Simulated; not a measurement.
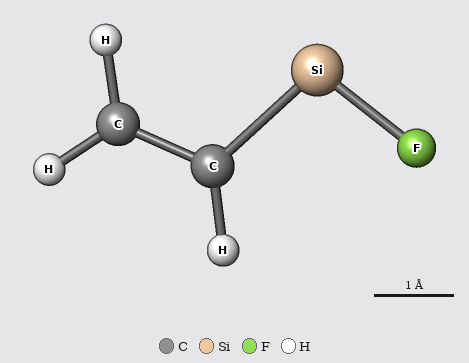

*The structure as given in the input (ball-and-stick view, seen at a tilt).*

## Single-point calculation of C2H3FSi

System: C2H3FSi.
Method: RHF-CCSD(T), frozen core/def2-TZVPP.

The geometry comes from this level: PBE0-D4/def2-TZVP.

### Input file
```yaml
crystal:
  periodic: [false, false, false]
  atoms:
    - {symbol: C, position_ang: [-0.708642, -0.926303, 0.024777]}
    - {symbol: Si, position_ang: [0.184486, 1.518477, -0.758200]}
    - {symbol: C, position_ang: [0.303130, -0.073567, 0.217397]}
    - {symbol: F, position_ang: [1.539886, 2.259791, -0.273362]}
    - {symbol: H, position_ang: [-1.523882, -0.680483, -0.656078]}
    - {symbol: H, position_ang: [-0.784693, -1.891985, 0.518375]}
    - {symbol: H, position_ang: [1.107063, -0.339283, 0.901917]}
basis:
  gaussian: {orbitals: def2-TZVPP}
correlation: {method: ccsd_t}
```

Run as:
```bash
dft run in.yaml --threads 2 --pin off --events-out ev --progress --plain --max-ram 4352MiB
```

### Output
```
Functional definition: HF
  name "HF"
  cite "Fock, Z. Phys. 61, 126 (1930) doi:10.1007/BF01340294"
  parent pbe
  exchange = exact_x
  correlation = 0
1068 factors; integrals over basis functions are off by at most 7.6e-4 eV
mean field evaluation 1: about -12675.5715 eV, gradient 3.7e1 eV
mean field evaluation 2: about -12675.7540 eV, gradient 3.7e1 eV
mean field evaluation 4: about -12678.7611 eV, gradient 3.5e0 eV
mean field evaluation 8: about -12678.8169 eV, gradient 2.4e-1 eV
mean field evaluation 16: about -12677.8592 eV, gradient 2.1e1 eV
mean field -12678.81721702 eV, -465.9379387145 hartree, gradient 8.8e-6 eV, S^2 0.000000; 0 other end points of the search recorded, 0 dependent functions left out; unrestricted orbitals would lower it
8 core orbitals not correlated: weight in the atoms' cores, before any rotation towards them, 1.000 or more for the frozen orbitals, at most 0.000 for the correlated occupied ones
reference -12678.81721702 eV, -465.9379387145 hartree; 11, 11 occupied and 158, 158 virtual orbitals, 1068 factors
second order -18.12568027 eV of doubles, -0.00000000 eV of singles
cycle   1  -18.33518583 eV  change   -2.1e-1 eV  update   1.0e-1
cycle   2  -18.80866746 eV  change   -4.7e-1 eV  update   3.5e-2
cycle   3  -18.93709431 eV  change   -1.3e-1 eV  update   2.0e-2
cycle   4  -18.92627706 eV  change    1.1e-2 eV  update   5.3e-3
cycle   5  -18.92409850 eV  change    2.2e-3 eV  update   2.5e-3
cycle   6  -18.92567706 eV  change   -1.6e-3 eV  update   8.2e-4
cycle   7  -18.92565339 eV  change    2.4e-5 eV  update   3.7e-4
cycle   8  -18.92551669 eV  change    1.4e-4 eV  update   1.2e-4
cycle   9  -18.92557154 eV  change   -5.5e-5 eV  update   4.4e-5
cycle  10  -18.92559485 eV  change   -2.3e-5 eV  update   1.4e-5
```

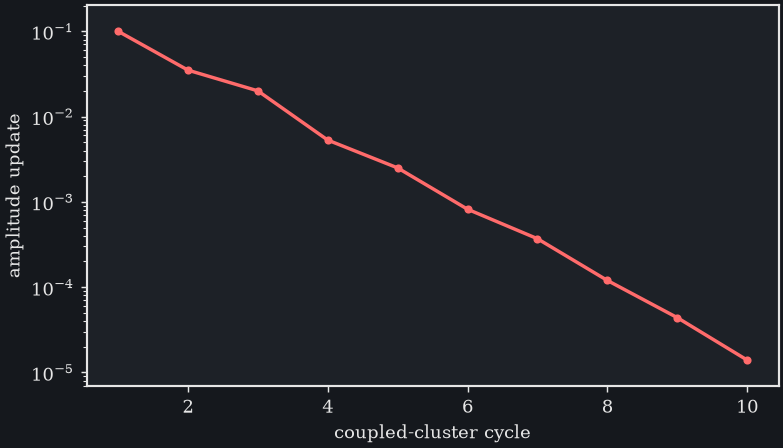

*Convergence of the coupled-cluster equations: amplitude update against the coupled-cluster cycle.*

The residual falls at every step.

```
perturbative correction -0.76839539 eV, -0.0282380097 hartree
Total energy: -12698.51120726 eV, -466.6616795067 hartree
```

### Results in brief

- outcome: converged
- total energy: −12698.5112 eV
- mean-field energy: −12678.8172 eV
- CCSD correlation: −18.9256 eV
- (T) correction: −0.7684 eV
- T1 diagnostic: 0.014
- SCF solution under orbital rotations: stable within restricted orbitals
- hardware: 2 threads of Arm Neoverse V2, 95 GiB of memory available, shared host
- wall time: 30 s (CPU time 58 s)
- peak memory: 1.6 GiB
